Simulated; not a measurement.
# Reflection and absorption of ZnS

Wurtzite-2H (ZnS), hexagonal, space group P6₃mc (No. 186); a = 3.811 Å and c = 6.234 Å. The run used PBEsol and spin–orbit coupling, for independent particles, on a mesh of 12 × 12 × 6 k-points with the bands interpolated in between, with Gaussian lines of 0.17 eV full width. The curves follow from the dielectric function for the field across the optic axis.

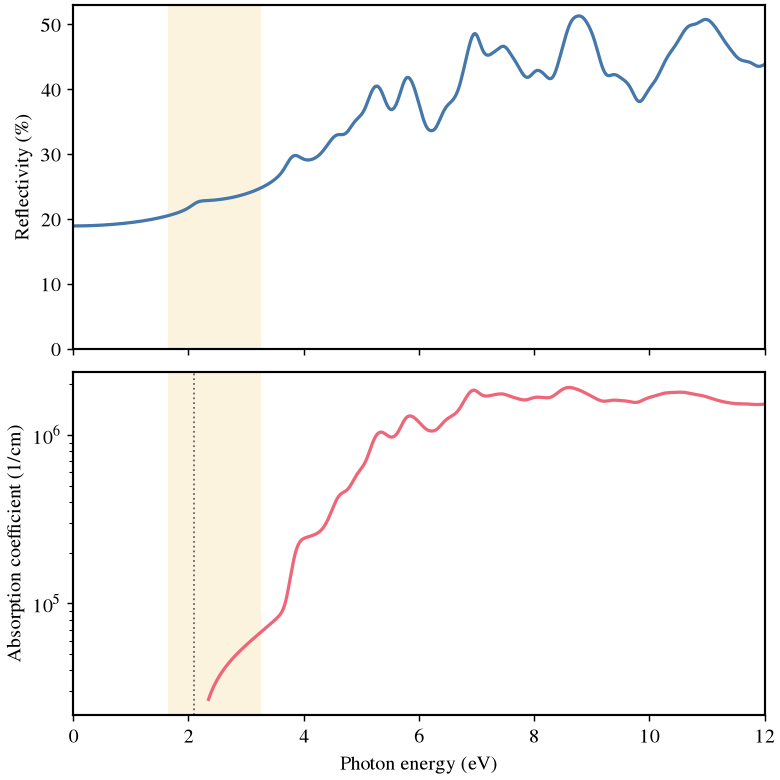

At normal incidence a surface in air reflects 19.4 % of light of 1.0 eV. The dotted line marks the smallest vertical gap, 2.09 eV. The absorption curve is drawn from 2.3 eV on, since nearer the gap the width of the lines shapes it. At 3.5 eV the coefficient is 80000 per cm, so the intensity falls to 1/e within 126 nm. Visible light is shaded.

Excitons are missing, so measured absorption is stronger near its onset. Local fields are left out too. Since PBEsol tends to underestimate gaps, a measured spectrum probably starts at higher energy, and what the run absorbs below the true gap is an error of the functional.

Unless a measurement is named, the values are calculated.

Run time: 9.9 min on 4 threads of Arm Neoverse V2, shared host (SCF, optical response and bands, PBEsol, spin-orbit, ZnS, 4 atoms, k-mesh 7×7×4, cutoff 420 eV, dense mesh 12×12×6).
